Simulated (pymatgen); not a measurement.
# Site occupancy in a powder pattern: N for P in Cr₃P₂O₈

Cr₃P₂O₈, monoclinic, space group P2₁/c (No. 14), a = 4.726 Å, b = 10.622 Å, c = 7.912 Å and β = 125.1° (computed by DFT). Kinematic patterns for neutrons of 2.0775 Å, with 30 % of the P atoms replaced at random by N. Each pattern is scaled to its strongest line.

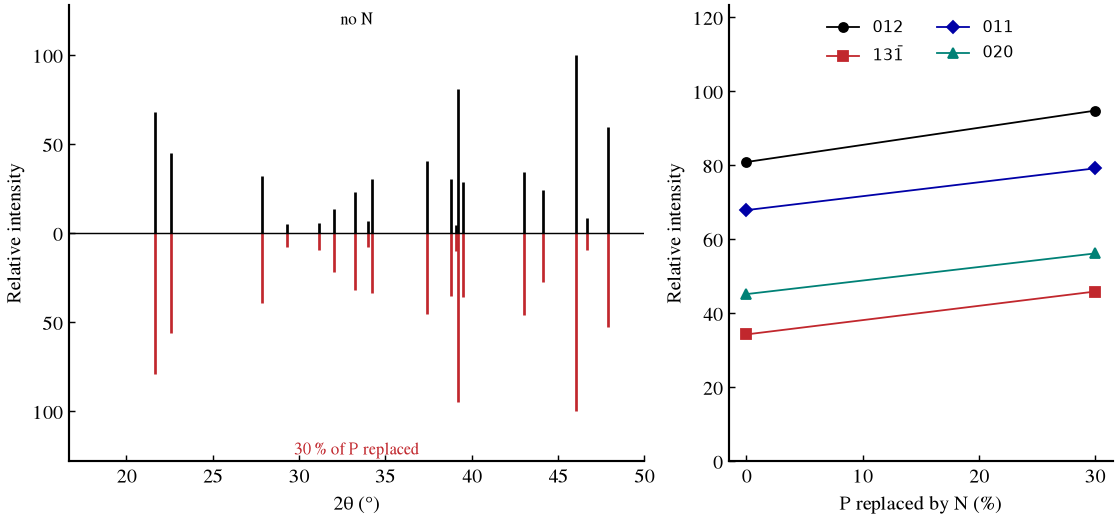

(012) at 39.21° changes most, from 81 % of the strongest line to 95 %. For neutrons P has a scattering length of 5.1 fm and N one of 9.4 fm, so the site's average goes to 6.4 fm. The cell was kept fixed, so the lines stay where they are; in a real solid solution the lattice constants would change too and shift them. Whether Cr₃P₂O₈ takes this structure at room conditions isn't tested here.

Wall times of the underlying runs (pymatgen, neutron powder pattern, Cr3P2O8): 2 runs, 1.2 s each, on 1 thread of Arm Neoverse V2, shared host.
